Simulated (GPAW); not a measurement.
## Energy-loss spectra of CuI (Marshite) at finite momentum

What would EELS show for CuI (Marshite) at finite q? The cell comes from an older database entry, whose edges can differ from later determinations, mostly by under a per cent.

Program: GPAW 26.7.0. Level of theory: DFT, LDA, plane-wave PAW (GPAW data sets), scalar-relativistic, linear-response TDDFT with the ALDA kernel, finite momentum transfer. Results are calculated unless marked as measured.

The database entry behind the starting cell differs from later determinations by our own check (about 0.15 % long (mineral sample)), so it need not match the best structure at ambient conditions.

### Step 1. The starting structure

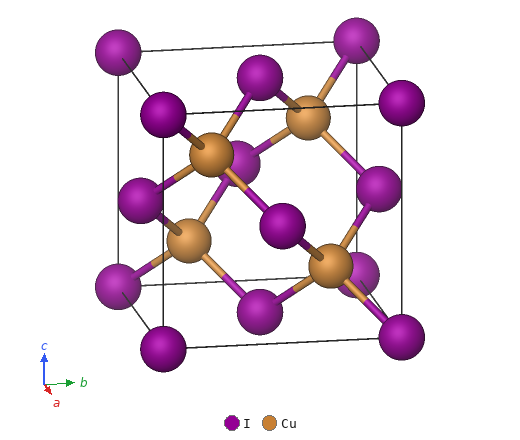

Start, viewed slightly off an axis; iodine purple, copper orange. This picture shows the conventional cell, with its axes. Bonds to atoms that aren't drawn are left out. Some periodic images of atoms are drawn too.

As a file:

```cif
data_structure
_symmetry_space_group_name_H-M 'P 1'
_symmetry_Int_Tables_number 1
_cell_length_a 4.2872
_cell_length_b 4.2872
_cell_length_c 4.2872
_cell_angle_alpha 60.000
_cell_angle_beta 60.000
_cell_angle_gamma 60.000
_cell_volume 55.72
loop_
_atom_site_label
_atom_site_type_symbol
_atom_site_fract_x
_atom_site_fract_y
_atom_site_fract_z
_atom_site_occupancy
I1 I 0.00000 0.00000 0.00000 1
Cu2 Cu 0.75000 0.75000 0.75000 1
```

### Step 2. Ground state

First the ground state: is it a metal or has it a gap?

This step: DFT, LDA, plane-wave PAW (GPAW data sets), scalar-relativistic, ground state (GPAW 26.7.0).

Contents of gs.py:

```python
from ase import Atoms
from ase.dft.bandgap import bandgap
from gpaw import GPAW, PW, FermiDirac

atoms = Atoms(['I', 'Cu'],
              cell=[[0.000000000000, 3.031500000000, 3.031500000000],
                    [3.031500000000, 0.000000000000, 3.031500000000],
                    [3.031500000000, 3.031500000000, 0.000000000000]],
              scaled_positions=[[0.000000000000, 0.000000000000, 0.000000000000],
                                [0.750000000000, 0.750000000000, 0.750000000000]],
              pbc=[True, True, True])
atoms.calc = GPAW(mode=PW(450), xc='LDA', kpts={'size': (6, 6, 6), 'gamma': True},
                  occupations=FermiDirac(0.05), maxiter=150, txt='gs.txt')
print('energy (eV)', atoms.get_potential_energy())
print('Fermi level (eV)', atoms.calc.get_fermi_level())
print('valence electrons', atoms.calc.get_number_of_electrons())
print('gap (eV)', bandgap(atoms.calc, output=None)[0])
print('direct gap (eV)', bandgap(atoms.calc, direct=True, output=None)[0])
atoms.calc.write('gs.gpw')
```

On the command line:

```bash
OMP_NUM_THREADS=1 python gs.py
```

Numbers of over 12 decimals in the logs are rounded to 6 here.

Log:

```text
__  _  _
 | _ |_)|_||  |
 |__||  | ||/\| - 26.7.0

Versions:
  Python: 3.12.14
  ASE:    3.29.0
  Numpy:  2.5.5
  Scipy:  1.18.1
  Libxc:  7.0.0

Input parameters:
  mode=PW(ecut=450.000000),
  kpts=MonkhorstPack(size=(6, 6, 6), gamma=True),
  maxiter=150,
  occupations=Occupations(name='fermi-dirac', width=0.05, fixmagmom=False),
  xc=XC(name='LDA')

Diagonalizing LCAO Hamiltonian
Converting LCAO to pw mode

[...]
|          1 |         0.452 |     2.000 |
|          2 |         0.452 |     2.000 |
[...]
|         11 |         8.973 |     0.000 |
|         12 |         8.973 |     0.000 |

Gap: 0.954 eV
Transition (v -> c):
  (s=0, k=0, n=8, [0.00, 0.00, 0.00]) -> (s=0, k=0, n=9, [0.00, 0.00, 0.00])
No difference between direct/indirect transitions

--- standard output ---
energy (eV) -6.772137
Fermi level (eV) 4.597252
valence electrons 18.0
gap (eV) 0.954433
direct gap (eV) 0.954433
[key lines of the parts left out:]
Converged in 9 steps
Free energy:      -6.772138
dipole moment: (-27.689732, -27.689732, -27.689732)  # |e|*Ang
```

Run time: 6 s. Hardware: 1 thread of Arm Neoverse V1, shared host; peak memory 0.13 GiB.

This step gave:

* energy: -6.772 eV
* Fermi energy: 4.597 eV
* gap on the k-mesh: 0.9544 eV
* direct gap on the mesh: 0.9544 eV
* electrons: 18

There is a gap, 0.95 eV on this mesh (points off the mesh can give less).

### Step 3. Bands for the response

At the fixed density, many empty bands are solved on the mesh of the response, since the spectrum sums over them.

This step: DFT, LDA, plane-wave PAW (GPAW data sets), scalar-relativistic, bands at fixed density (GPAW 26.7.0).

Contents of nscf.py:

```python
from ase.dft.bandgap import bandgap
from gpaw import GPAW, FermiDirac

calc = GPAW('gs.gpw').fixed_density(kpts={'size': (16, 16, 16), 'gamma': True}, nbands=43, convergence={'bands': 37},
                                    occupations=FermiDirac(0.001), txt='nscf.txt')
print('gap (eV)', bandgap(calc, output=None)[0])
print('direct gap (eV)', bandgap(calc, direct=True, output=None)[0])
print('top band over the Fermi level (eV)', min(calc.get_eigenvalues(kpt=k)[36] for k in range(len(calc.get_ibz_k_points()))) - calc.get_fermi_level())
calc.write('full.gpw', mode='all')
```

On the command line:

```bash
OMP_NUM_THREADS=1 python nscf.py
```

Log:

```text
Diagonalizing LCAO Hamiltonian
Converting LCAO to pw mode
convergence criteria:
- Maximum integral of absolute [eigenst]ate change: 4e-08 eV^2 / valence electron
maximum number of iterations: 150

SCF iterations
|iter     |      energy | eigst |  dens |
|iter:   1||             | +3.55 |       |
|iter:   2||             | +2.15 |       |
|iter:   3||             | +1.30 |       |
[...]
|iter:  17||             | -6.75 |       |
|iter:  18||             | -7.18 |       |
|iter:  19||             | -7.57c|       |
SCF steps: 19
  __  _  _
 | _ |_)|_||  |
 |__||  | ||/\| - 26.7.0

Versions:
  Python: 3.12.14
  ASE:    3.29.0
  Numpy:  2.5.5
  Scipy:  1.18.1
  Libxc:  7.0.0

Input parameters:
  mode=PW(ecut=450.000000),
  convergence={'bands': 37},
  gpts=array([21, 21, 21]),
  kpts=MonkhorstPack(size=(16, 16, 16), gamma=True),
  maxiter=150,
  nbands=43,
  occupations=Occupations(name='fermi-dirac', width=0.001, fixmagmom=False),
  parallel={},
  xc=XC(name='LDA')

--- standard output ---
gap (eV) 0.954433
direct gap (eV) 0.954433
top band over the Fermi level (eV) 29.642743
```

Elapsed: 4.2 min, on 1 thread; peak memory 0.3 GiB.

### Step 4. Loss with ALDA

ALDA on top of RPA lets exchange and correlation respond too.

This step: DFT, LDA, plane-wave PAW (GPAW data sets), scalar-relativistic, linear-response TDDFT with the ALDA kernel, finite momentum transfer (GPAW 26.7.0).

Contents of eels.py:

```python
import numpy as np
from gpaw.response.df import DielectricFunction

df = DielectricFunction('full.gpw', frequencies={'type': 'nonlinear', 'domega0': 0.03, 'omega2': 8},
                        ecut=50,
                        eta=0.1,
                        nbands=37,
                        txt='df.txt')
for i, q_c in enumerate([[0.0000000000, 0.2500000000, 0.0000000000], [0.0000000000, 0.5000000000, 0.0000000000]]):
    df.get_eels_spectrum(xc='ALDA', q_c=np.array(q_c), filename=f'eels_{i}.csv')
```

On the command line:

```bash
OMP_NUM_THREADS=1 python eels.py
```

Log:

```text
Using integrator: PointIntegrator
NonLinearFrequencyDescriptor(from 0.000 to 49.084 eV, 463 points)
Nonperiodic BCs:  [False False False]
Using integrator: PointIntegrator
NonLinearFrequencyDescriptor(from 0.000 to 49.084 eV, 463 points)
Nonperiodic BCs:  [False False False]

Calculating chi0 body with:
    Ground state adapter containing:
    Number of spins: 1
    Number of kpoints: 4096
    Number of irreducible kpoints: 145
    Number of completely occupied states: 9
    Number of partially occupied states: 9

    Linear response parametrization:
    q_c: [0.0, 0.25, 0.0]
    Number of frequency points: 463
    Planewave cutoff: 50.0
    Number of bands: 37
    Number of planewaves: 46
    Broadening (eta): 0.1

Integrating chi0 body.

Symmetries of q_c:
    Direct symmetries (Uq -> q): 6
    Indirect symmetries (TUq -> q): 0
In total 6 allowed symmetries.

816 groups of equivalent kpoints. 80.078125% reduction.

Integral kind: spectral function
```

The job ended after 80 s (1 thread; peak memory 0.57 GiB).

Read-outs, printed or worked out from the files:

* centre of weight of the strongest loss peak in the window: 18.18 eV

The loss function −Im 1/ε(q,E) has structure finer than the step of the table below, so its rows give means over 2.5 eV, whole bins alone (the curve runs from 0 to 29.5 eV). Peaks (eV: height): q = 0.45 Å⁻¹ 15.54: 1.30, 18.62: 1.52; q = 0.90 Å⁻¹ 13.60: 0.751, 20.82: 1.19.

The momentum lies along (0.58, -0.58, 0.58); shown as far as the bands summed reach, 29 eV; sum at mesh points, not converged in k. Loss function −Im 1/ε(q,E) against energy loss; means over each step:

```csv
energy loss (eV),q = 0.45 Å⁻¹,q = 0.90 Å⁻¹
2.5,0.0205,0.00749
5.0,0.0898,0.0691
7.5,0.197,0.163
10.0,0.371,0.301
12.5,0.756,0.527
15.0,1.16,0.679
17.5,1.34,0.946
20.0,1.29,1.15
22.5,0.996,1.10
25.0,0.734,0.882
27.5,0.552,0.685
```

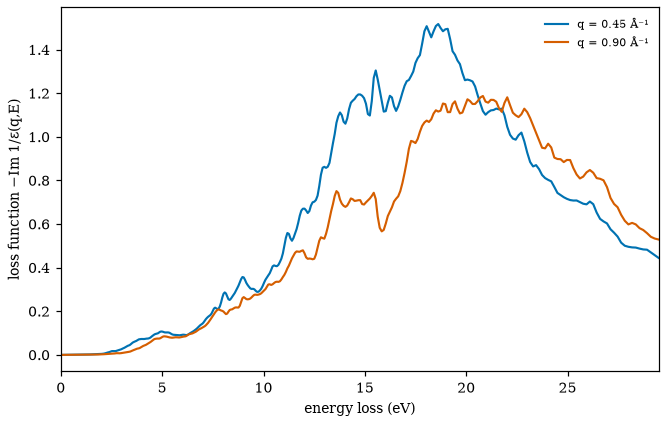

Loss function −Im 1/ε(q,E), plotted against energy loss.

### Step 5. Loss at finite momentum

The inverse dielectric function at finite momentum is what electrons and inelastic X-rays measure.

This step: DFT, LDA, plane-wave PAW (GPAW data sets), scalar-relativistic, RPA, finite momentum transfer (GPAW 26.7.0).

Contents of eels.py:

```python
import numpy as np
from gpaw.response.df import DielectricFunction

df = DielectricFunction('full.gpw', frequencies={'type': 'nonlinear', 'domega0': 0.03, 'omega2': 8},
                        ecut=50,
                        eta=0.1,
                        nbands=37,
                        txt='df.txt')
for i, q_c in enumerate([[0.0000000000, 0.0625000000, 0.0000000000], [0.0000000000, 0.1875000000, 0.0000000000], [0.0000000000, 0.3125000000, 0.0000000000], [0.0000000000, 0.5000000000, 0.0000000000], [0.0000000000, 0.7500000000, 0.0000000000], [0.0000000000, 1.0000000000, 0.0000000000]]):
    df.get_eels_spectrum(xc='RPA', q_c=np.array(q_c), filename=f'eels_{i}.csv')
```

On the command line:

```bash
OMP_NUM_THREADS=1 python eels.py
```

Log:

```text
Using integrator: PointIntegrator
NonLinearFrequencyDescriptor(from 0.000 to 49.084 eV, 463 points)
Nonperiodic BCs:  [False False False]
Using integrator: PointIntegrator
NonLinearFrequencyDescriptor(from 0.000 to 49.084 eV, 463 points)
Nonperiodic BCs:  [False False False]

Calculating chi0 body with:
    Ground state adapter containing:
    Number of spins: 1
    Number of kpoints: 4096
    Number of irreducible kpoints: 145
    Number of completely occupied states: 9
    Number of partially occupied states: 9

    Linear response parametrization:
    q_c: [0.0, 0.0625, 0.0]
    Number of frequency points: 463
    Planewave cutoff: 50.0
    Number of bands: 37
    Number of planewaves: 55
    Broadening (eta): 0.1

Integrating chi0 body.

Symmetries of q_c:
    Direct symmetries (Uq -> q): 6
    Indirect symmetries (TUq -> q): 0
In total 6 allowed symmetries.

816 groups of equivalent kpoints. 80.078125% reduction.

Integral kind: spectral function
```

It took 3.9 min on 1 thread; peak memory 0.3 GiB.

The loss function −Im 1/ε(q,E) has structure finer than the step of the table below, so its rows give means over 2 eV, whole bins alone (the curve runs from 0 to 29.5 eV). Peaks (eV: height): q = 0.11 Å⁻¹ 16.1: 1.49, 18.6: 1.62; q = 0.34 Å⁻¹ 18.7: 1.50; q = 0.56 Å⁻¹ 15.5: 1.12, 19.1: 1.39; q = 0.90 Å⁻¹ 13.6: 0.696, 22.0: 1.09; q = 1.35 Å⁻¹ 26.9: 0.889.

The momentum lies along (0.58, -0.58, 0.58); shown as far as the bands summed reach, 29 eV; sum at mesh points, not converged in k. The loss function −Im 1/ε(q,E) by energy loss; means over each step:

```csv
energy loss (eV),q = 0.11 Å⁻¹,q = 0.34 Å⁻¹,q = 0.56 Å⁻¹,q = 0.90 Å⁻¹,q = 1.35 Å⁻¹
2,0.0296,0.0150,0.00505,0.00313,0.00429
4,0.0939,0.0815,0.0577,0.0367,0.0398
6,0.125,0.115,0.0996,0.0809,0.0708
8,0.263,0.247,0.216,0.166,0.139
10,0.363,0.355,0.327,0.264,0.205
12,0.773,0.690,0.575,0.409,0.240
14,1.19,1.12,0.962,0.637,0.321
16,1.40,1.25,1.01,0.636,0.311
18,1.40,1.37,1.28,0.968,0.491
20,1.17,1.20,1.23,1.06,0.625
22,0.924,0.970,1.02,1.05,0.736
24,0.746,0.768,0.810,0.926,0.795
26,0.637,0.647,0.694,0.816,0.839
28,0.510,0.512,0.541,0.642,0.803
```

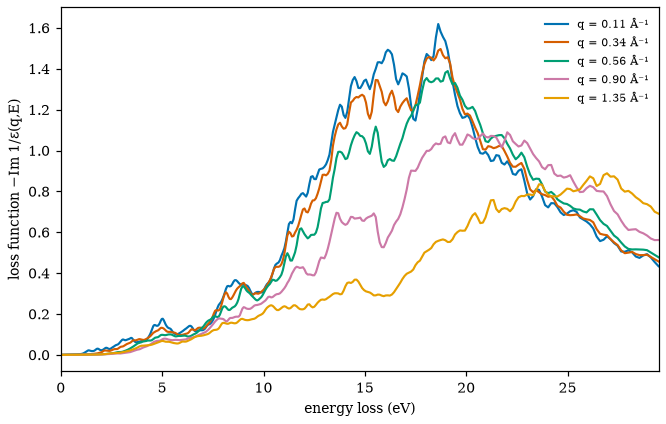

Loss function −Im 1/ε(q,E) against energy loss.

### Step 6. Results

| Item | Value |
| --- | --- |
| centre of weight of the strongest loss peak in the window (loss with ALDA, q = 0.45 per Å) | 18.2 eV |

At q = 0.45 Å⁻¹ the loss function has distinct maxima near 14.7 eV, 15.5 eV, 16.3 eV and 18.6 eV. Heights and fine structure depend on the k-mesh and the broadening typed. Spin-orbit coupling is left out although heavy atoms are present. The window ends at 29 eV, and stronger loss can lie above it. Excitons are missing, and the LDA gap sets the onset of loss too low as a rule.

[Machine, clock and banner lines and Python warnings are left out of the logs.]

[Logs are printed without paths, hosts, clocks, repeated set-up lines and the standing remarks that a program may print on its own settings, such as how far it seeks lower states.]

[Hosts, paths, dates, database ids (printed as entryN), source tags and the programs' standing remarks are cut or masked in the printed files.]
